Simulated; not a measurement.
Run report: TaRu, single-point calculation

The run: single-point calculation of TaRu (2 atoms in the cell). Method and program: DFT PBE, scalar-relativistic, plane waves, PAW, no spin polarisation.

The structure derives from an entry of the Crystallography Open Database. Figures and captions count atoms from 1; the log counts them from 0 in places.

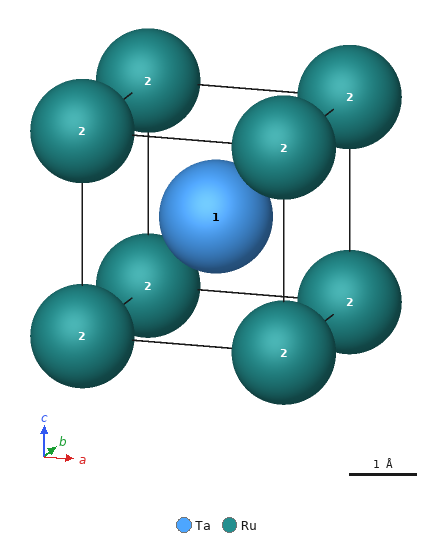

*The input geometry (spheres-only view of the cell of the calculation, seen slightly off an axis; atoms are numbered from 1 in the order of the input).*

Input
```yaml
crystal:
  lattice:
    - [3.1975881176, 0.0, 0.0]
    - [0.0, 3.1975881176, 0.0]
    - [0.0, 0.0, 3.1975881176]
  atoms:
    - { symbol: Ta, position: [0.5, 0.5, 0.5] }
    - { symbol: Ru, position: [0.0, 0.0, 0.0] }
basis:
  ecutwfc: 420
  ecutrho_ratio: 4
kpoints:
  mp_grid: { grid: [10, 10, 10] }
hamiltonian:
  xc: pbe
scf:
  occupations: { method: gaussian, width: 0.05 }
output:
  forces: true
  stress: true
  eigenvalues: true
```

Hardware: 8 threads of Intel Xeon @ 2.50GHz (Skylake/Cascade Lake), 64 GiB of memory available, shared host.

Command:
```bash
dft run input.yaml --threads 8 --pin off --max-ram 15360MiB --backend cpu --events-out ev --progress --plain --runs-dir out
```

Output
```
Engine: dft, x86_64-unknown-linux-gnu
Pseudopotentials: kind: paw
Pseudopotential: Ta, paw, valence charge 13, recommended cutoff 420 eV (normal), Ta.paw
Pseudopotential: Ru, paw, valence charge 16, recommended cutoff 420 eV (normal), Ru.paw
Functional definition: PBE
  parameter kappa = 0.804
  parameter beta = 0.06672455060314922
  exchange = pbe_x(kappa = kappa, mu = beta*pi^2/3)
  correlation = pbe_c(beta = beta)
Crystal: 2 atoms, lattice volume = 32.694 Å³
Basis set: ecut = 420 eV, 619 PW (Γ), exchange–correlation on 48×48×48 points (8 copies of the dense FFT grid, shifted against one another)
Bands: 19, of which v1, the nominal top of the filled ones, is band 15 counted from 1 (14 counted from 0)
Symmetry: 48 space group operations
Space group: Pm-3m (ITA 221), of the structure as read, at distance tolerance 3.2e-5 Å
k-points: 56 of 1000
Non-local potential: Ta, projectors of the file, l = 0: 3, l = 1: 2, l = 2: 2, l = 3: 1
Non-local potential: Ru, projectors of the file, l = 0: 3, l = 1: 2, l = 2: 2, l = 3: 1
PAW form: soft (Blöchl's): semilocal exchange-correlation on the pseudo side does not see the compensation charge
PAW one-centre angular grid: Ta, 590 points (default); XC on 64 Gauss nodes
PAW one-centre angular grid: Ru, 590 points (default); XC on 64 Gauss nodes
Initial density: superposition of atomic densities (neutral atoms: chi_scale 0, normalization atom), corrected by the library's trained network
Initial wavefunctions: pseudopotential atomic-orbital guess
Functional: x = pbe(κ = 0.804, μ = 0.2195149727645171), c = pbe(β = 0.06672455060314922)
SCF iter   1: F=—  HF=-15811.475526 eV  |F-HF|=—  |Δ(HF+E_count)|=         —  Δρ=3.46e-3  dr2=3.05e-3  ethr=1.77e-3  ⟨swp⟩=5.5  Hψ=4563  notcnv=0
preconditioner: auto → none  [metal: Δε(μ)=0.011 eV  Ē_g=5.353 eV  σ=0.050 eV  W_gap=0.12  n_scr=6 (ndim 8)  ℏωp=23.4 eV  f_vac=0.000  D(μ)=3.77/eV (n_scr^D=56)  sad-step TF]
SCF iter   2: F=—  HF=-15811.476604 eV  |F-HF|=—  |Δ(HF+E_count)|=   1.08e-3  Δρ=2.39e-3  dr2=2.08e-3  ethr=1.05e-5  ⟨swp⟩=2.0  Hψ=2177  notcnv=0
SCF iter   3: F=—  HF=-15811.476485 eV  |F-HF|=—  |Δ(HF+E_count)|=   1.19e-4  Δρ=5.12e-4  dr2=5.05e-5  ethr=7.16e-6  ⟨swp⟩=1.4  Hψ=1075  notcnv=0
SCF iter   4: F=—  HF=-15811.476465 eV  |F-HF|=—  |Δ(HF+E_count)|=   1.96e-5  Δρ=2.33e-4  dr2=1.84e-5  ethr=1.74e-7  ⟨swp⟩=2.0  Hψ=1869  notcnv=0
SCF iter   5: F=—  HF=-15811.476465 eV  |F-HF|=—  |Δ(HF+E_count)|=   5.66e-8  Δρ=7.27e-5  dr2=1.74e-6  ethr=6.34e-8  ⟨swp⟩=1.0  Hψ=1048  notcnv=0
SCF iter   6: F=-15811.476465 eV  HF=-15811.476465 eV  |F-HF|=7.33e-8  |Δ(HF+E_count)|=   1.47e-7  Δρ=2.18e-5  dr2=8.89e-8  ethr=3.45e-10  ⟨swp⟩=4.5  Hψ=4290  notcnv=0
SCF 1 converged in 6 iterations: F = -15811.476465 eV  dr2 = 8.89e-8
  greatest PAW one-centre occupation: 0.999 electrons in one spin orbital (limit 2), on the Ta atom at site 0 (counted from 0), in its partial waves of l = 0
SCF converged after 6 iterations
Free energy (F): -15811.476465 eV
Harris-Foulkes:  -15811.476465 eV  (|F-HF|=7.33e-8)
Internal energy: -15811.471574 eV  (E = F + TS)
E sigma→0 (E₀):  -15811.474020 eV
Entropy (-TS):   -0.004890 eV (-2.445 meV/atom)
Fermi energy:    20.855653 eV
--- Per-component energies (eV) ---
  E_band       = -193.777768
  E_kinetic    = 878.182540
  E_local      = -1977.607167  (includes V_loc(G=0)·N_el)
  E_nonlocal   = 357.132672
  E_hartree    = 662.763566
  E_xc         = -408.471844
  E_vxc        = -442.510780  (∫ρ·V_xc dr)
  E_paw        = -11857.166202  (= ΣΔE_a)
  E_vpaw       = -334.491411  (= ΣTr[D̂ρ^β])
  E_aug_tail   = -0.000033  (compensation charges beyond the density's cutoff)
  E_ewald      = -3466.305106
  E_smearing   = -0.004890  (= −TS)
  E_closure    = -0.000000  (closes the sum)
  Σ components = -15811.476465   (vs F -15811.476465, Δ=0.00e0)
--- Forces (eV/Å), atoms counted from 1 ---
  atom   1  Ta     0.00000000    -0.00000000     0.00000000
  atom   2  Ru    -0.00000000    -0.00000000    -0.00000000
  max |Σ_I F_I| component: 1.49e-29 eV/Å
--- Stress (GPa, compression-positive) ---
       -5.388321       0.000000       0.000000
        0.000000      -5.388321       0.000000
        0.000000       0.000000      -5.388321
  P = ⅓ Tr σ = -5.3883 GPa (-53.883 kbar)
--- Band table (eV; the first three rows and the last of 56) ---
  k-point 0: bands = ["-52.2807", "-47.8433", "-22.2578", "-22.2578", "-22.2578", "-14.1871", "-14.1871", "-14.1871", "12.1319", "15.1291", "15.1291", "18.5440", "18.5440", "18.5440", "21.8271", "21.8271", "24.7796", "24.7796", "24.7796"]
  k-point 1: bands = ["-52.2799", "-47.8425", "-22.2661", "-22.2562", "-22.2562", "-14.2169", "-14.1870", "-14.1870", "12.3482", "15.2377", "15.2899", "18.5249", "18.5249", "18.6147", "21.5822", "21.9125", "24.1047", "24.1047", "24.6332"]
  k-point 2: bands = ["-52.2779", "-47.8405", "-22.2878", "-22.2521", "-22.2521", "-14.2944", "-14.1869", "-14.1869", "12.9661", "15.5578", "15.7125", "18.4887", "18.4887", "18.8142", "20.9231", "22.1102", "22.9156", "22.9156", "24.2411"]
  k-point 55: bands = ["-52.2602", "-47.8115", "-22.3291", "-22.3291", "-22.3291", "-14.4364", "-14.4364", "-14.4364", "17.1676", "17.1676", "17.1676", "17.9660", "17.9660", "17.9660", "20.5764", "20.5764", "24.9896", "24.9896", "27.7198"]
```

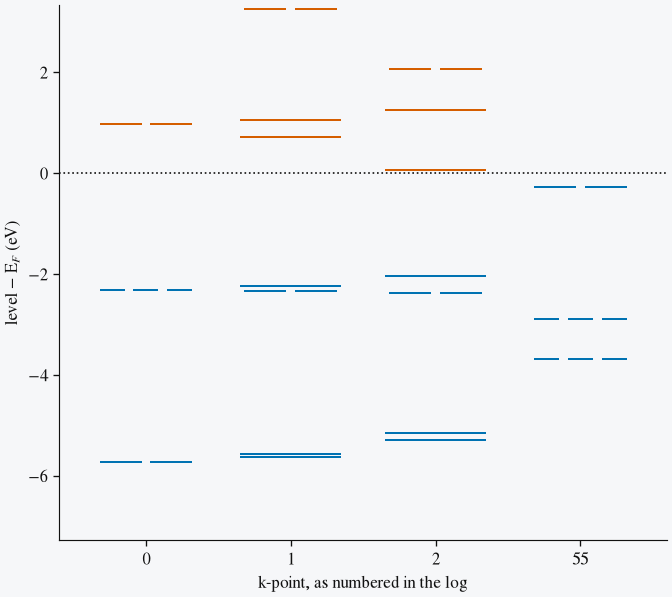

*Kohn–Sham levels near the Fermi level (dotted) at the few k-points that the log prints; levels within 0.02 eV of each other stand side by side.*

The system is metallic on the full mesh.

Key numbers

```json
{"quantity": "outcome", "value": "converged"}
{"quantity": "space group (tolerance 0.01 Å)", "value": "Pm-3m (221)"}
{"quantity": "electrons treated", "value": "29"}
{"quantity": "free energy", "value": "−15811.4765 eV"}
{"quantity": "Fermi energy", "value": "20.856 eV"}
{"quantity": "gap on the k-point mesh", "value": "none (metallic)"}
{"quantity": "pressure", "value": "−5.39 GPa"}
{"quantity": "largest force (length of the vector)", "value": "under 0.001 eV/Å"}
{"quantity": "peak memory", "value": "0.41 GiB"}
```

Remarks

Spin–orbit coupling is left out, which matters for Ta. The cell is under a tension of 5.4 GPa at this level, so it is not at its equilibrium volume.

Timing: the PBE single point behind this (2 atoms in its input) took 0.5 s of wall time on 8 threads of Intel Xeon Platinum 8259CL (Skylake/Cascade Lake). The machine was shared with other jobs. The program was a development build.
